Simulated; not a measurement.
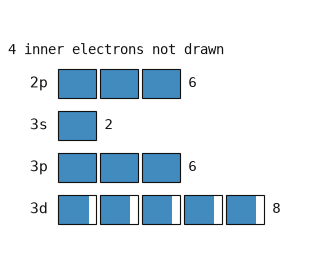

Fig. 1: The outer shells as the input fills them: a box for each of the 2l + 1 orbitals, shaded by the share of the shell that is filled, with the electron count at the right.

# Rb¹¹⁺: atomic calculation

System: the rubidium ion Rb¹¹⁺ in the configuration [Ar] 3d8.
Method: scalar-relativistic Kohn-Sham, PBE, spin-unpolarised, spherical densities, finite nucleus (the in-house radial solver).

## Input
```
Z 37
configuration [Ar] 3d8
relativity scalar-relativistic
functional pbe,pbe
spin unpolarised
nucleus finite rms 4.2036 fm
c 137.035999084
```

Energies in input and log are in hartree, lengths in bohr (the nuclear radius in fm).

Hardware: 1 CPU thread, shared host.

## Output
```
1s      1   2.0000        -561.93988497
2s      1   2.0000         -83.16275571
2p      1   6.0000         -74.80860996
3s      1   2.0000         -19.60149354
3p      1   6.0000         -16.89517645
3d      1   8.0000         -12.46687458
Etot -2935.0489597251144
Ekin 3007.24762487106
Encl -6833.129986588392
Eh 983.6228142462362
Exc -92.7894122540182
err 3.0750397582236076e-09
it 15
```

## Orbitals

```
orbital  occupation  energy (eV)  ⟨r⟩ (bohr)  outer maximum (bohr)
     1s           2     −15291.2     0.04029                0.0263
     2s           2      −2263.0      0.1777                 0.149
     2p           6      −2035.6      0.1549                 0.120
     3s           2     −533.384      0.4973                 0.445
     3p           6     −459.741      0.4999                 0.439
     3d           8     −339.241      0.4846                 0.380
```

## Slater integrals of the outer shells (hartree)

```csv
integral,value
"F0(3d,3d)",1.8773
"F2(3d,3d)",0.9262
"F4(3d,3d)",0.5888
"F0(3d,3p)",1.8265
"F2(3d,3p)",0.8868
"G1(3d,3p)",1.0430
"G3(3d,3p)",0.6613
"F0(3d,3s)",1.8293
```

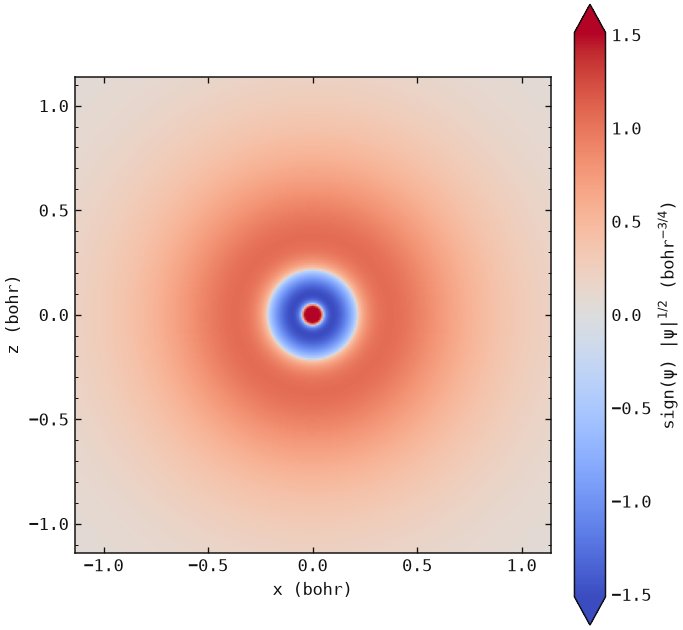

Fig. 2: One occupied orbital is shown. In the xz plane through the nucleus, the colour gives the signed square root of ψ. The radial function comes from the spherical calculation and is multiplied by a real spherical harmonic; the overall sign is chosen so that the largest lobe of P(r) is positive; at the scalar-relativistic level it is the large component. It is 3s. It has no angular node and 2 radial nodes, at r = 0.0517 and 0.216 bohr. The outermost maximum of P² lies at 0.445 bohr, ⟨r⟩ = 0.497 bohr, 90 % of the charge lies within 0.734 bohr, and the eigenvalue is −533.4 eV, with 2 electrons in the shell.

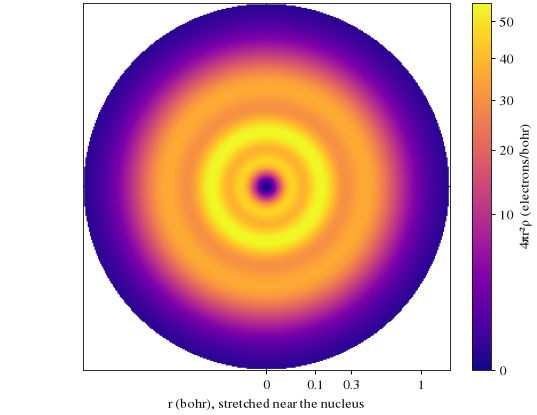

Fig. 3: The radial density 4πr²ρ as a disc about the nucleus, with the radius drawn as r to the power 0.5. There are 3 maxima, at r = 0.0282, 0.126 and 0.409 bohr, parted by minima at 0.0580 and 0.267 bohr, inside which lie 2.1 and 11.1 electrons.

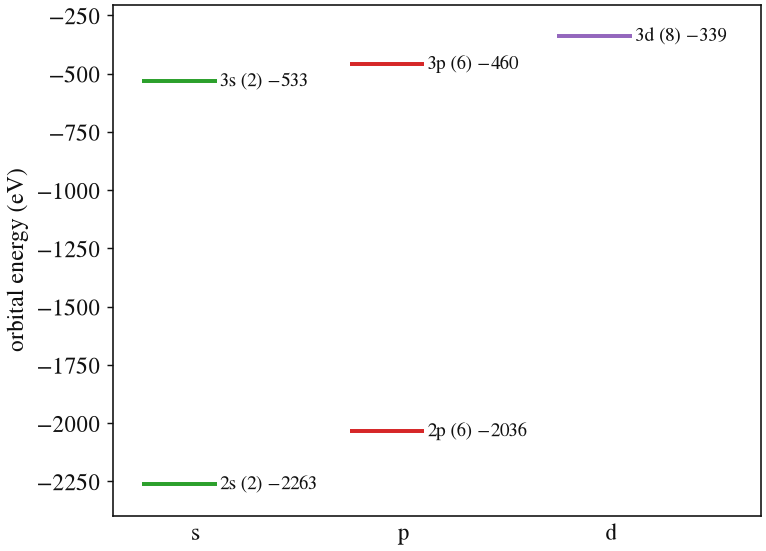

Fig. 4: The outer levels are drawn (occupations in brackets). The highest occupied level is 3d at −339.2 eV. From the top down the occupied levels run 3d (−339.2 eV), 3p (−459.7 eV), 3s (−533.4 eV), 2p (−2036 eV), 2s (−2263 eV).

## Summary

- outcome: converged
- total energy: −2935.0490 hartree
- kinetic energy: 3007.2476 hartree
- electron–nucleus energy: −6833.1300 hartree
- Hartree energy: 983.622814 hartree
- exchange–correlation energy: −92.789412 hartree
- radius at density 0.001 e/bohr³: 1.57 bohr
- SCF iterations: 15

Run time: the run behind this took 0.07 s of wall time on one thread (processor not recorded).
